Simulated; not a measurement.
# How KCl expands on heating

Sylvite (KCl), cubic, space group Fm3̄m (No. 225), with a = 6.077 Å. Computed with LDA phonons from the program in the quasi-harmonic approximation.

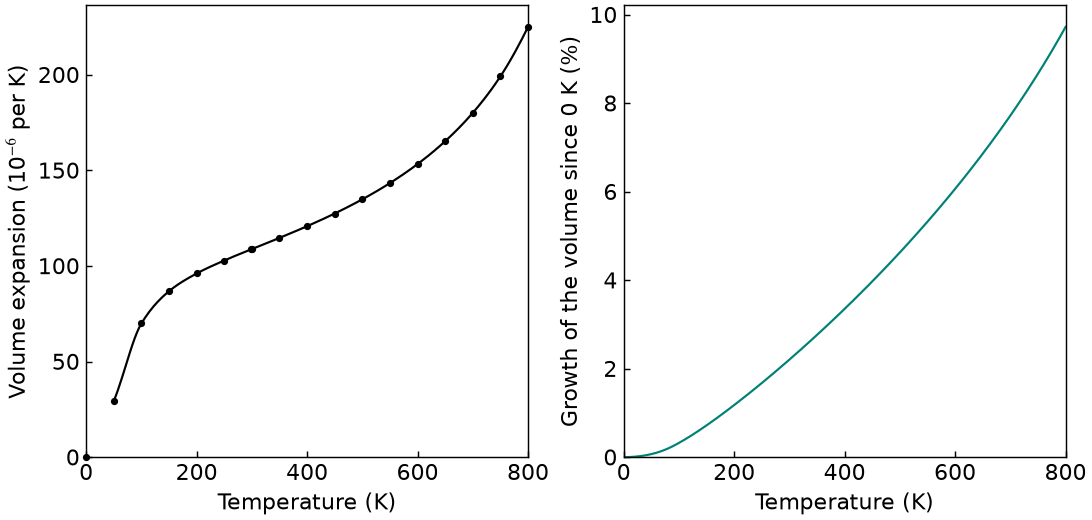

At 300 K the volume grows by 108.8 × 10⁻⁶ per kelvin, which is 36.3 × 10⁻⁶ for a length. From 0 to 800 K the volume grows by 9.72 % in all. These are quasi-harmonic values: phonons at several volumes, no other anharmonic effects.

Cost of the run (DFPT phonons and thermal expansion, LDA, KCl, 2 atoms, k-mesh 8×8×8, cutoff 487.2 eV, q-mesh 4×4×4): 11 min of wall time on 4 threads of Arm Neoverse V2, shared host.
